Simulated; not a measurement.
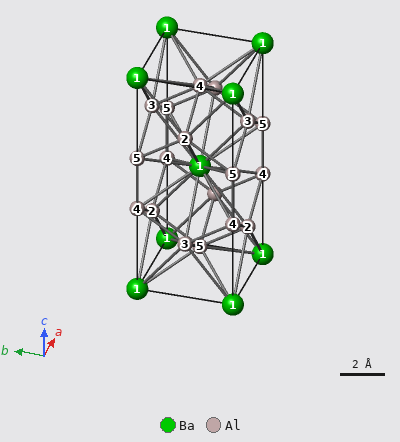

*The structure (ball-and-stick view of the cell 2 times as large as that of the calculation, set on its symmetry axes, seen at an oblique angle; atoms are numbered from 1 in the order of the input).*

## Band-structure calculation, with input and output: BaAl4

BaAl4 (I4/mmm, 5 atoms in the cell), computed with DFT PBE, spin-orbit coupling, plane waves, PAW.

The structure derives from a Materials Project entry. Figures and captions count atoms from 1; the log counts them from 0 in places.

The program's output:
```
Engine: dft, x86_64-unknown-linux-gnu
Pseudopotentials: kind: paw_fr
Pseudopotential: Ba, paw_fr, valence charge 10, recommended cutoff 420 eV (normal), Ba.paw#standard-fr
Pseudopotential: Al, paw_fr, valence charge 3, recommended cutoff 420 eV (normal), Al.paw#standard-fr
Functional definition: PBE
  parameter kappa = 0.804
  parameter beta = 0.06672455060314922
  exchange = pbe_x(kappa = kappa, mu = beta*pi^2/3)
  correlation = pbe_c(beta = beta)
non-collinear run that drives no moment, with spin-orbit: no starting moment large enough to seed its density (crystal.atoms[].spin), no starting occupations that ask for one, no magnetisation constraint and no magnetic field, so the semilocal B_xc is pinned to zero
Crystal: 5 atoms, lattice volume = 118.283 Å³
Basis set: ecut = 420 eV, 2339 PW (Γ), exchange–correlation on 90×90×90 points (8 copies of the dense FFT grid, shifted against one another)
Bands: 32, of which v1, the nominal top of the filled ones, is band 22 counted from 1 (21 counted from 0)
Symmetry: 16 space group operations + 16 with time reversal
Magnetic group: BNS 139.532 (UNI 1192), of the structure as read, at distance tolerance 4.9e-5 Å
k-points: 163 of 1728
Projection manifold: j_resolved (fully-relativistic pseudo-atomic orbitals)
Non-local potential: Ba, projectors of the file, l = 0: 3, l = 1: 4, l = 2: 4, l = 3: 4
Non-local potential: Al, projectors of the file, l = 0: 2, l = 1: 4, l = 2: 2
PAW form: soft (Blöchl's): semilocal exchange-correlation on the pseudo side does not see the compensation charge
PAW one-centre angular grid: Ba, 194 points (default); XC on 64 Gauss nodes
PAW one-centre angular grid: Al, 110 points (default); XC on 64 Gauss nodes
Initial density: superposition of atomic densities (chi_scale 0.1, normalization cell, long waves kept (reshape's long-wave potential 0.00 eV rms))
Initial wavefunctions: pseudopotential atomic-orbital guess
Functional: x = pbe(κ = 0.804, μ = 0.2195149727645171), c = pbe(β = 0.06672455060314922)
SCF iter   1: F=—  HF=-8105.833310 eV  |F-HF|=—  |Δ(HF+E_count)|=         —  Δρ=2.07e-2  dr2=1.04e0  dr2_m=0.00e0 (ungated)  ethr=3.10e-3  |M|=0.00e0 ∫|m|=0.00e0 μB  |m|>n=0.0e0 m-floor=0.0e0 τ_xc=0.0e0  β_m=0.30  ⟨swp⟩=8.3  Hψ=16803  notcnv=0
preconditioner: auto → Kerker (q_TF=auto, 2.061 Å⁻¹)  [metal: Δε(μ)=0.004 eV  Ē_g=8.412 eV  σ=0.100 eV  W_gap=0.02  n_scr=14 (ndim 8)  ℏωp=15.3 eV  f_vac=0.000  D(μ)=1.24/eV (n_scr^D=2)]
spin=Noncollinear: Kerker preconditioning applied to the charge; magnetization (m_x, m_y, m_z) channels mix plain (no charge-response kernel on spin).
SCF iter   2: F=—  HF=-8105.737686 eV  |F-HF|=—  |Δ(HF+E_count)|=   9.56e-2  Δρ=1.64e-2  dr2=6.34e-1  dr2_m=0.00e0 (ungated)  ethr=3.10e-3  |M|=0.00e0 ∫|m|=0.00e0 μB  |m|>n=0.0e0 m-floor=0.0e0 τ_xc=0.0e0  β_m=0.64  ⟨swp⟩=1.1  Hψ=3274  notcnv=0  defer=238
SCF iter   3: F=—  HF=-8105.570342 eV  |F-HF|=—  |Δ(HF+E_count)|=   1.67e-1  Δρ=1.93e-3  dr2=4.59e-3  dr2_m=0.00e0 (ungated)  ethr=2.88e-3  |M|=0.00e0 ∫|m|=0.00e0 μB  |m|>n=0.0e0 m-floor=0.0e0 τ_xc=0.0e0  β_m=0.79  ⟨swp⟩=3.0  Hψ=3859  notcnv=0  defer=262
SCF iter   4: F=—  HF=-8105.570975 eV  |F-HF|=—  |Δ(HF+E_count)|=   6.33e-4  Δρ=6.06e-4  dr2=5.36e-4  dr2_m=0.00e0 (ungated)  ethr=2.09e-5  |M|=0.00e0 ∫|m|=0.00e0 μB  |m|>n=0.0e0 m-floor=0.0e0 τ_xc=0.0e0  β_m=0.89  ⟨swp⟩=2.6  Hψ=4379  notcnv=0  defer=558
SCF iter   5: F=—  HF=-8105.571029 eV  |F-HF|=—  |Δ(HF+E_count)|=   5.35e-5  Δρ=9.83e-5  dr2=2.06e-5  dr2_m=0.00e0 (ungated)  ethr=2.44e-6  |M|=0.00e0 ∫|m|=0.00e0 μB  |m|>n=0.0e0 m-floor=0.0e0 τ_xc=0.0e0  β_m=0.95  ⟨swp⟩=1.9  Hψ=3298  notcnv=0  defer=558
SCF iter   6: F=—  HF=-8105.571016 eV  |F-HF|=—  |Δ(HF+E_count)|=   1.23e-5  Δρ=2.47e-5  dr2=1.37e-6  dr2_m=0.00e0 (ungated)  ethr=9.34e-8  |M|=0.00e0 ∫|m|=0.00e0 μB  |m|>n=0.0e0 m-floor=0.0e0 τ_xc=0.0e0  β_m=0.97  ⟨swp⟩=2.4  Hψ=3916  notcnv=0  defer=560
SCF iter   7: F=-8105.571016 eV  HF=-8105.571016 eV  |F-HF|=1.25e-9  |Δ(HF+E_count)|=   4.52e-8  Δρ=3.46e-6  dr2=2.18e-8  dr2_m=0.00e0 (ungated)  ethr=4.55e-10  |M|=0.00e0 ∫|m|=0.00e0 μB  |m|>n=0.0e0 m-floor=0.0e0 τ_xc=0.0e0  ⟨swp⟩=16.5  Hψ=21445  notcnv=0
SCF 1 converged in 7 iterations: F = -8105.571016 eV  dr2 = 2.18e-8
  greatest PAW one-centre occupation: 0.954 electrons in one spin orbital (limit 2), on the Ba atom at site 0 (counted from 0), in its partial waves of l = 0
NSCF: frozen V_eff on 94 k-points
SCF converged after 7 iterations
Magnetization: |M| = 0.0000 μB,  M = (+0.0000, +0.0000, +0.0000) μB
Absolute magnetization: 0.0000 μB (∫|m|)
  site 0: m = (+0.0000, +0.0000, +0.0000) μB, |m| = 0.0000 μB  (R = 1.44 Å)
  site 1: m = (+0.0000, +0.0000, +0.0000) μB, |m| = 0.0000 μB  (R = 1.12 Å)
  site 2: m = (+0.0000, +0.0000, +0.0000) μB, |m| = 0.0000 μB  (R = 1.12 Å)
  site 3: m = (+0.0000, +0.0000, +0.0000) μB, |m| = 0.0000 μB  (R = 1.11 Å)
  site 4: m = (+0.0000, +0.0000, +0.0000) μB, |m| = 0.0000 μB  (R = 1.11 Å)
Free energy (F): -8105.571016 eV
Harris-Foulkes:  -8105.571016 eV  (|F-HF|=1.25e-9)
Internal energy: -8105.565217 eV  (E = F + TS)
E sigma→0 (E₀):  -8105.568117 eV
Entropy (-TS):   -0.005800 eV (-1.160 meV/atom)
Fermi energy:    7.258671 eV
--- Per-component energies (eV) ---
  E_band       = -22.425178
  E_kinetic    = 255.612039
  E_local      = -298.606508  (includes V_loc(G=0)·N_el)
  E_nonlocal   = 99.470947
  E_hartree    = 110.342368
  E_xc         = -324.771742
  E_vxc        = -248.547862  (∫ρ·V_xc dr)
  E_paw        = -7100.198998  (= ΣΔE_a)
  E_vpaw       = -51.038445  (= ΣTr[D̂ρ^β])
  E_aug_tail   = -0.000010  (compensation charges beyond the density's cutoff)
  E_ewald      = -847.413313
  E_smearing   = -0.005800  (= −TS)
  E_closure    = -0.000000  (closes the sum)
  Σ components = -8105.571016   (vs F -8105.571016, Δ=0.00e0)
--- Forces (eV/Å), atoms counted from 1 ---
  atom   1  Ba     0.00000000     0.00000000     0.00000000
  atom   2  Al     0.00000000    -0.00000000     0.00000000
  atom   3  Al    -0.00000000     0.00000000     0.00000000
  atom   4  Al     0.00000000    -0.00000000     0.00222119
  atom   5  Al    -0.00000000     0.00000000    -0.00222119
  max |Σ_I F_I| component: 1.73e-18 eV/Å
--- Stress (GPa, compression-positive) ---
       -0.018624       0.000000      -0.000000
        0.000000      -0.018624       0.000000
        0.000000      -0.000000      -0.018208
  P = ⅓ Tr σ = -0.0185 GPa (-0.185 kbar)
--- Band table (eV; the first three rows and the last of 163) ---
  k-point 0: bands = ["-20.2978", "-20.2978", "-7.0004", "-7.0004", "-5.0854", "-5.0854", "-4.9404", "-4.9404", "-1.5144", "-1.5144", "3.1448", "3.1448", "3.3021", "3.3021", "5.0511", "5.0511", "5.0523", "5.0523", "5.6406", "5.6406", "6.7980", "6.7980", "7.8944", "7.8944", "8.0059", "8.0059", "8.3374", "8.3374", "10.2333", "10.2333", "11.1227", "11.1227"]
  k-point 1: bands = ["-20.2960", "-20.2960", "-7.0084", "-7.0084", "-5.0908", "-5.0908", "-4.9676", "-4.9676", "-1.3943", "-1.3943", "3.0128", "3.0128", "3.3926", "3.3926", "4.2739", "4.2739", "5.1628", "5.1628", "6.5853", "6.5853", "6.5934", "6.5934", "7.3002", "7.3002", "8.3457", "8.3457", "8.4806", "8.4806", "10.4122", "10.4122", "11.2973", "11.2973"]
  k-point 2: bands = ["-20.2912", "-20.2912", "-7.0296", "-7.0296", "-5.1049", "-5.1049", "-5.0326", "-5.0326", "-1.0554", "-1.0554", "2.7508", "2.7508", "3.4391", "3.4391", "3.5637", "3.5637", "5.3364", "5.3364", "6.2796", "6.2796", "6.3039", "6.3039", "7.9507", "7.9507", "8.9344", "8.9344", "9.2161", "9.2161", "9.7171", "9.7171", "10.7236", "10.7236"]
  k-point 162: bands = ["-20.2972", "-20.2972", "-7.0243", "-7.0243", "-5.1780", "-5.1780", "-4.9468", "-4.9468", "-0.6837", "-0.6837", "0.8316", "0.8316", "5.0180", "5.0180", "5.2622", "5.2622", "5.3075", "5.3075", "6.9260", "6.9260", "7.1160", "7.1160", "8.1991", "8.1991", "8.2246", "8.2246", "8.9726", "8.9726", "9.1124", "9.1124", "9.8510", "9.8510"]
--- Löwdin populations: 5 sites ---
  site symbol       q [e]
     0     Ba      8.1522
     1     Al      3.2433
     2     Al      3.2433
     3     Al      3.4765
     4     Al      3.4765
  spilling = 0.018549 (of n_electrons = 22.000000)
```

File populations.tsv:
```
# site	symbol	l	j	q
# orbitals = lowdin
# n_electrons = 22.000000
# spilling = 0.018549
0	Ba	0_5S	0.5	1.901345
0	Ba	0_6S	0.5	0.323870
0	Ba	1_5P	0.5	1.980750
0	Ba	1_5P	1.5	3.946225
1	Al	0_3S	0.5	0.978859
1	Al	1_3P	0.5	0.757637
1	Al	1_3P	1.5	1.506832
2	Al	0_3S	0.5	0.978859
2	Al	1_3P	0.5	0.757637
2	Al	1_3P	1.5	1.506832
3	Al	0_3S	0.5	0.970416
3	Al	1_3P	0.5	0.837442
3	Al	1_3P	1.5	1.668685
4	Al	0_3S	0.5	0.970416
4	Al	1_3P	0.5	0.837442
4	Al	1_3P	1.5	1.668685
```

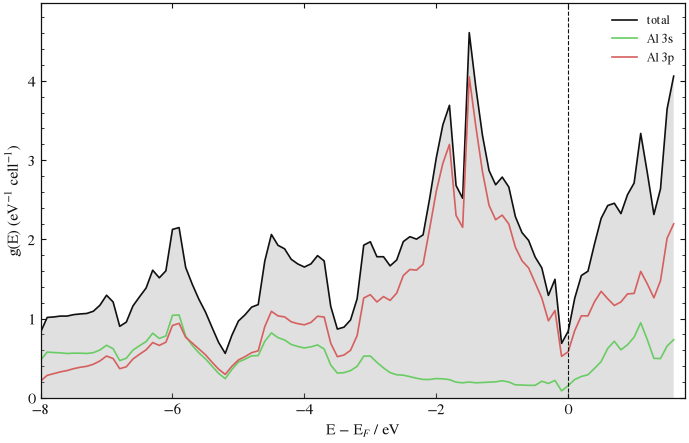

*Density of states (projected on Löwdin-orthogonalised atomic shells), with energies from the Fermi level.*

There are states at the Fermi level: a metal at this level of theory. The curves stop near 1.6 eV above the Fermi level, where the computed bands end.

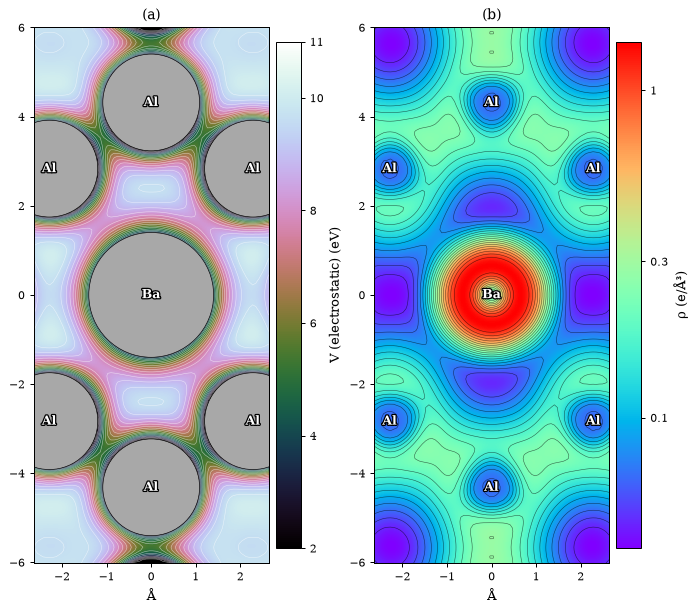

*(a) electrostatic potential energy of an electron; (b) valence pseudo-density on the (010) plane of the conventional cell. Grey discs, where drawn, cover atomic cores.*

Atoms in the plane: Ba and Al. Al–Al (2.72 Å): ρ is about 0.25 e/Å³ halfway. Ba–Al (3.64 Å): ρ at the midpoint is about 0.08 e/Å³. Away from the nuclei the density in this plane falls to 0.04 e/Å³ at its lowest. Outside the cores the potential energy rises away from the atoms and is highest about 2.0 Å from the nearest atoms; outside the discs it spans about 8 eV, and its zero is arbitrary. Core electrons are frozen (PAW), so the fields are smoothed inside the atomic spheres.

The run was set up as follows.

The input:
```yaml
crystal:
  lattice:
    - [-2.2847278951, 2.2847278951, 5.6649017707]
    - [2.2847278951, -2.2847278951, 5.6649017707]
    - [2.2847278951, 2.2847278951, -5.6649017707]
  atoms:
    - { symbol: Ba, position: [0.0, 0.0, 0.0] }
    - { symbol: Al, position: [0.25, 0.75, 0.5] }
    - { symbol: Al, position: [0.75, 0.25, 0.5] }
    - { symbol: Al, position: [0.3810104783, 0.3810104783, 0.0] }
    - { symbol: Al, position: [0.6189895217, 0.6189895217, 0.0] }
basis:
  ecutwfc: 420
kpoints:
  mp_grid: { grid: [12, 12, 12] }
  band_path:
    path:
      - [[0.0, 0.0, 0.0], [0.0, 0.0, 0.5], [0.25, 0.25, 0.25], [0.0, 0.5, 0.0], [0.0, 0.0, 0.0], [0.5, 0.5, -0.5], [0.29066532, 0.70933468, -0.29066532]]
      - [[-0.29066532, 0.29066532, 0.29066532], [0.0, 0.0, 0.0]]
      - [[0.0, 0.0, 0.5], [-0.08133064, 0.08133064, 0.5]]
      - [[0.5, 0.5, -0.08133064], [0.5, 0.5, -0.5]]
    npoints: 10
hamiltonian:
  xc: pbe
scf:
  occupations: { method: gaussian, width: 0.1 }
output:
  forces: true
  stress: true
  eigenvalues: true
  populations: true
  dos: { projected: true, de: 0.02 }
  bader: false
  write_density: true
  write_potential: true
  elf: true
  volumetric_format: npy
magnetization:
  noncollinear: true
  spin_orbit: true
```

Launch command:
```bash
dft run input.yaml --threads 2 --pin off --max-ram 5120MiB --backend cpu --events-out ev --progress --plain --runs-dir out
```

Key numbers:

| quantity | value |
| --- | --- |
| outcome | converged |
| space group (tolerance 0.01 Å) | I4/mmm (139) |
| electrons treated | 22 |
| free energy | −8105.5710 eV |
| Fermi energy | 7.259 eV |
| gap on the k-point mesh | none (metallic) |
| net moment of the cell | 0.00 μB |
| integrated absolute moment | 0.00 μB |
| pressure | −0.02 GPa |
| largest force (length of the vector) | 0.002 eV/Å |
| hardware | 2 threads of Intel Xeon @ 2.50GHz (Skylake/Cascade Lake), 189 GiB of memory available, shared host |
| wall time | 6.3 min (CPU time 7.2 min) |
| peak memory | 1.2 GiB |
